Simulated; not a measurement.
# Optical response of PbS

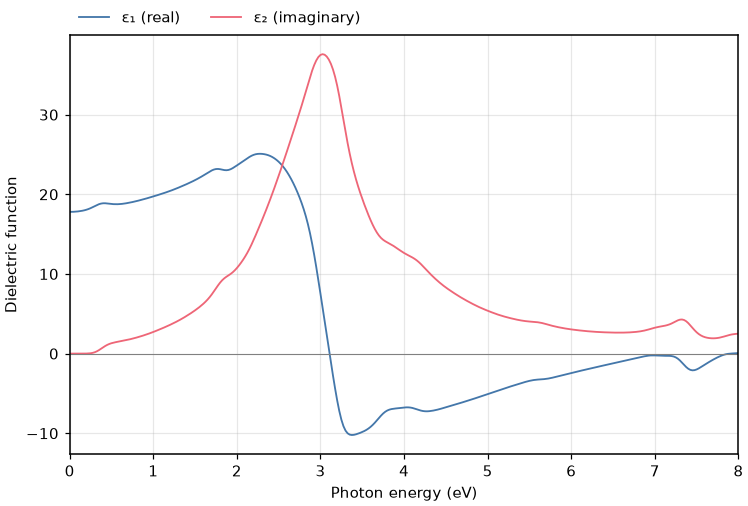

Galena (PbS), space group Fm3̄m (No. 225); a = 5.930 Å. The run used PBE, from independent transitions between the bands, on a mesh of 10 × 10 × 10 k-points with the bands interpolated in between, with Gaussian lines of 0.17 eV full width.

The curve of ε₁ starts from ε∞ = 17.80, which gives a refractive index of 4.22 for light well below the gap. ε₂ is largest at 3.0 eV, where it reaches 37.6. Between 3.1 and 7.9 eV ε₁ is negative; at normal incidence a surface reflects 21 to 66 % of that light. The smallest vertical gap is 0.36 eV; what little ε₂ shows below it comes from the line width.

Local fields are left out. PBE as a rule gives too small a gap, while the missing spin–orbit coupling, sizeable for Pb, as a rule widens it.

Values given without a source come from calculations.

Run time: 4.2 s on 4 threads of Arm Neoverse V2, shared host (SCF, optical response and bands, PBE, PbS, 2 atoms, k-mesh 7×7×7, cutoff 420 eV, dense mesh 10×10×10).
